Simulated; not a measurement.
# Bands of CdCl₂ along high-symmetry lines

CdCl₂ (space group R3̄m, No. 166), a = 3.820 Å and c = 18.754 Å. These bands were taken from a PBEsol calculation by the program (a plane-wave cutoff of 420 eV and 9 × 9 × 9 k-points). Dots are the computed points. Zero is the top of the valence band.

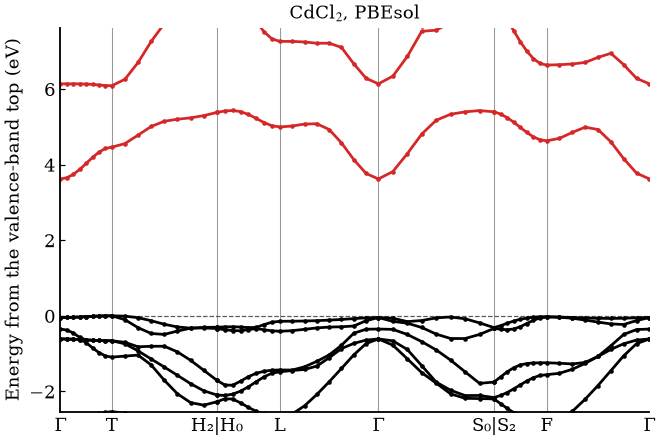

**Where on the path is the highest filled state?** At T.

**Where does the lowest empty state lie?** At Γ.

**Is the gap on this path direct, and how large is it?** Indirect, 3.62 eV; the smallest vertical gap is 3.67 eV.

Gaps from PBEsol tend to fall short of measured ones, often by a third or more. Spin–orbit coupling isn't included.

What the underlying runs cost (PBEsol, CdCl2, 3 atoms, k-mesh 9×9×9, cutoff 420 eV), all on 2 threads of Intel Xeon Platinum 8259CL at 2.50GHz (Skylake/Cascade Lake), shared host:

| run | dense mesh | wall time |
| --- | --- | --- |
| cell relaxation | – | 29 s |
| SCF, dense-mesh levels and bands, from a saved state | 18×18×18 | 19 s |
